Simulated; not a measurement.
# SrCd: phonon dispersion

SrCd (space group Pm3̄m, No. 221); a = 3.976 Å. Frequencies computed with PBEsol by linear response on a 4 × 4 × 4 mesh of wavevectors (a plane-wave cutoff of 420 eV and 12 × 12 × 12 k-points), at the computed lattice constants. The density of states beside it is slightly smoothed.

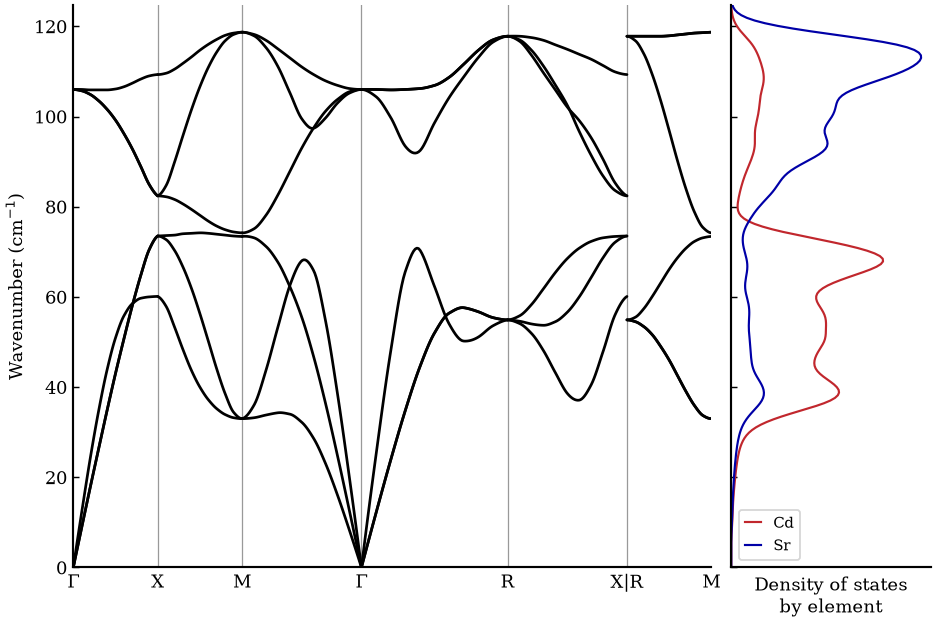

The top of the dispersion is 119 cm⁻¹, reached at M. In the lowest 30 % of the frequency range Cd has 69 % of the density of states, in the highest quarter Sr has 83 %. Half of the modes lie below 76.0 cm⁻¹, and the density of states is highest near 113 cm⁻¹. With these modes the heat capacity at 300 K is 99 % of the Dulong–Petit value. The zero-point energy comes to 14.5 meV per atom.

```
point               frequencies (cm⁻¹)
    Γ               0.0 (3×), 106 (3×)
    X  60.1, 73.5 (2×), 82.4 (2×), 109
    M  33.0 (2×), 73.4, 74.2, 119 (2×)
    R              54.9 (3×), 118 (3×)
```

Cost of the run (DFPT phonons, PBEsol, SrCd, 2 atoms, k-mesh 12×12×12, cutoff 420 eV, q-mesh 4×4×4): 8.6 min of wall time on 4 threads of Arm Neoverse V2, shared host.
